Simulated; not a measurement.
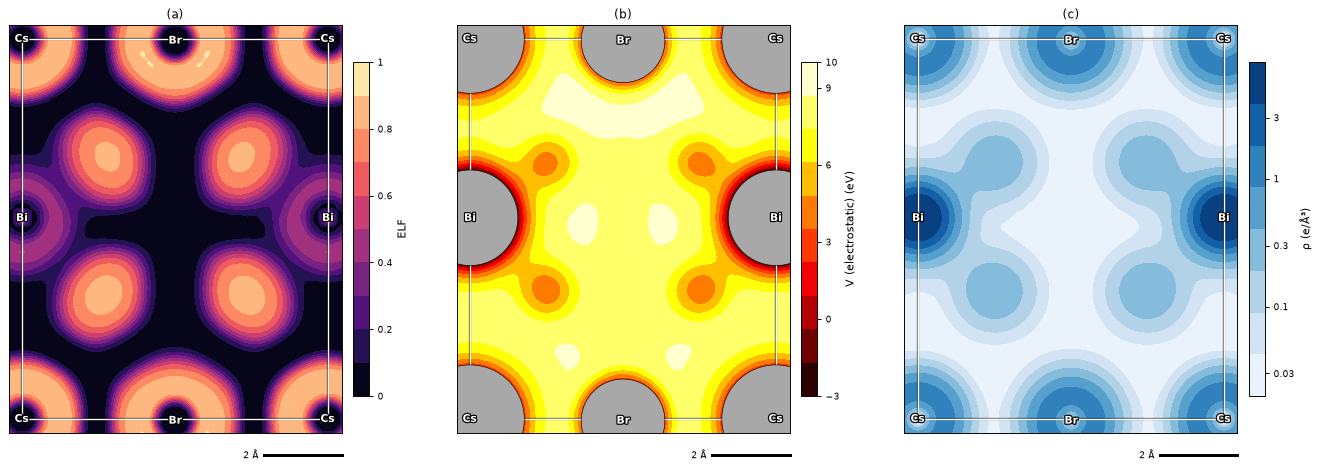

Figure. Cs3Bi2Br9. (a) ELF; (b) electrostatic potential (local pseudopotential plus Hartree) felt by an electron; (c) valence charge density (pseudo) on the (100) plane of the conventional cell. Grey discs cover the atomic cores in the potential map.

Space group P-3m1.

Level of theory: DFT PBE, scalar-relativistic, plane waves, PAW.

In a PAW calculation such maps are meaningful between the atoms, not at the nuclei.

Describe what can be read from this map.

- Atoms in the plane: Cs, Bi and Br.
- Cs–Br (3.95 Å): ρ at the midpoint is about 0.04 e/Å³; the ELF is about 0.05 at the midpoint; a largely ionic contact.
- Between the atoms the lowest density in this plane is 0.006 e/Å³.
- The features right at Cs and Bi lie inside the PAW spheres, where the map follows smoothed inner orbitals and isn't to be read closely.
- Outside the cores the potential energy rises away from the atoms and is highest about 2.0 Å from the nearest atoms; its zero is arbitrary.

Metal or insulator at this level of theory?

It is gapped, with a Kohn–Sham gap of 2.4 eV on the k-point mesh, an upper bound to the gap of this method.

Cost: the PBE cell relaxation behind this (14 atoms in its input) needed 56 s (wall time) on 8 threads of Arm Neoverse V1, with a peak memory of 2.4 GiB. The command was `dft run input.yaml --threads 8 --pin off --max-ram 22528MiB --backend cpu --events-out ev --progress --plain --runs-dir out`. The host was shared with other jobs. The program was a development build.
